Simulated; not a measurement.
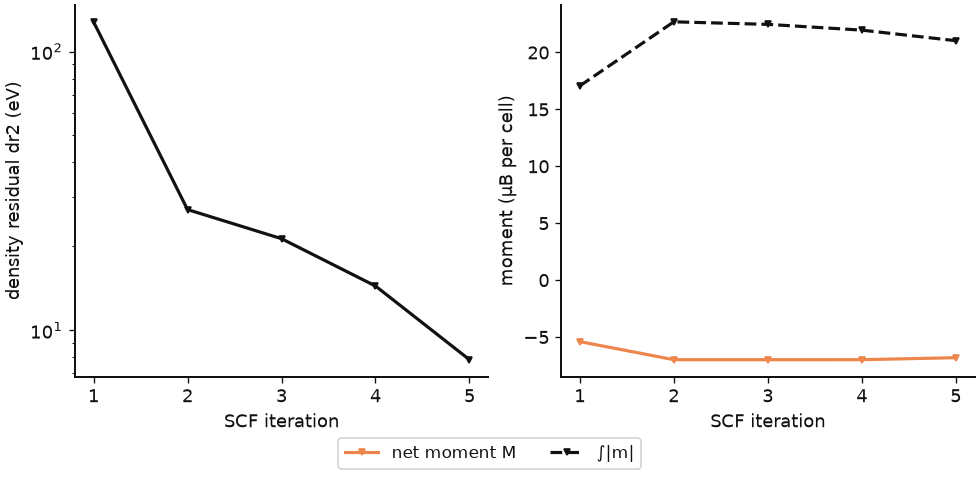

The plot shows the SCF iterations of a calculation: density residual dr2, magnetic moments. dr2 is the charge part; the magnetisation has a residual of its own.

Program: an electronic-structure code.

```
crystal:
  lattice:
    - [-6.1800840155, 0.0, 5.4908627435]
    - [0.0, -9.6086358388, 0.0]
    - [8.5144049181, 0.0, 5.1525016383]
  atoms:
    - { symbol: La, position: [0.2331407671, 0.7471818034, 0.1204031233] }
    - { symbol: Gd, position: [0.8963351256, 0.7487421477, 0.4545510856], spin: 7.0 }
    - { symbol: Gd, position: [0.5652072517, 0.7469838889, 0.7844119717], spin: -7.0 }
    - { symbol: Gd, position: [0.0994624331, 0.2482415054, 0.5441491533], spin: -7.0 }
    - { symbol: La, position: [0.7680645059, 0.2504750776, 0.8789211723] }
    - { symbol: La, position: [0.4341952472, 0.2510379481, 0.2184772355] }
    - { symbol: P, position: [0.5027586939, 0.7481669675, 0.3934922265] }
    - { symbol: P, position: [0.171352792, 0.7472336087, 0.7253246805] }
    - { symbol: P, position: [0.8382339533, 0.7502228541, 0.0597045564] }
    - { symbol: P, position: [0.8240759611, 0.2512212092, 0.2733171096] }
    - { symbol: P, position: [0.4916005587, 0.2483414025, 0.6065845987] }
    - { symbol: P, position: [0.1614726591, 0.2546805148, 0.9380999415] }
    - { symbol: P, position: [0.9009840683, 0.407661709, 0.1397903571] }
    - { symbol: P, position: [0.5688903737, 0.4065547916, 0.474590759] }
    - { symbol: P, position: [0.2313645418, 0.4083574772, 0.8087954428] }
    - { symbol: P, position: [0.4341050018, 0.9090938839, 0.5224424285] }
    - { symbol: P, position: [0.0996865549, 0.9093997887, 0.8595923838] }
    - { symbol: P, position: [0.7654164707, 0.9059123422, 0.1911493342] }
    - { symbol: P, position: [0.4311128689, 0.5905084711, 0.5258650684] }
    - { symbol: P, position: [0.0974583861, 0.5939305346, 0.8581745352] }
    - { symbol: P, position: [0.7686362635, 0.5911396205, 0.1908662365] }
    - { symbol: P, position: [0.8987310266, 0.0923928071, 0.1410244815] }
    - { symbol: P, position: [0.5696289435, 0.0932458683, 0.4790862557] }
    - { symbol: P, position: [0.2332565493, 0.0927899187, 0.8067106464] }
    - { symbol: P, position: [0.1760466068, 0.4669641214, 0.232181404] }
    - { symbol: P, position: [0.8402394324, 0.4717905826, 0.5637542623] }
    - { symbol: P, position: [0.5071346636, 0.4678762775, 0.8945310888] }
    - { symbol: P, position: [0.158666277, 0.9688103845, 0.4394473891] }
    - { symbol: P, position: [0.8278817167, 0.9705295185, 0.7667349732] }
    - { symbol: P, position: [0.4881124672, 0.9734052892, 0.0984624802] }
    - { symbol: P, position: [0.1601090603, 0.5289872549, 0.4366694786] }
    - { symbol: P, position: [0.8290885251, 0.5319989655, 0.7710078753] }
    - { symbol: P, position: [0.4918003003, 0.5259506509, 0.1040206435] }
    - { symbol: P, position: [0.1739181955, 0.0324929702, 0.2336118827] }
    - { symbol: P, position: [0.8374776281, 0.0275162821, 0.5635318619] }
    - { symbol: P, position: [0.5044693108, 0.0295494996, 0.8967453825] }
basis:
  ecutwfc: 420
kpoints:
  mp_grid: { grid: [4, 4, 2] }
hamiltonian:
  xc: pbe
scf:
  occupations: { method: gaussian, width: 0.05 }
  lower_state_search: "off"
output:
  forces: true
  stress: true
  eigenvalues: true
  populations: true
  hubbard: { sites: [{ species: Gd, l: f }] }
  write_density: true
  write_potential: true
  elf: true
  volumetric_format: npy
magnetization:
  spin_polarized: true
relax:
  adjacent_minimum: "off"
  f_tol: 0.03
  max_steps: 45
  cell: { stress_tol: 0.2 }
```

Command:
```bash
dft run input.yaml --threads 8 --pin off --max-ram 14336MiB --backend cpu --events-out ev --progress --plain --runs-dir out
```

**Was self-consistency reached?**

It was still iterating, at step 5, when the time limit ended it. The residual is still falling at the last step (down to 8).

**How do the moments develop?**

The net moment goes from −5.4 to −6.8 μB per cell, though in an unconverged run this needn't be final.

Timing: the PBE cell relaxation behind this (36 atoms in its input) was stopped at its time limit after 57 s of wall time on 8 threads of Arm Neoverse V2, with a peak memory of 6.2 GiB. The host was shared, and the program was a development build.
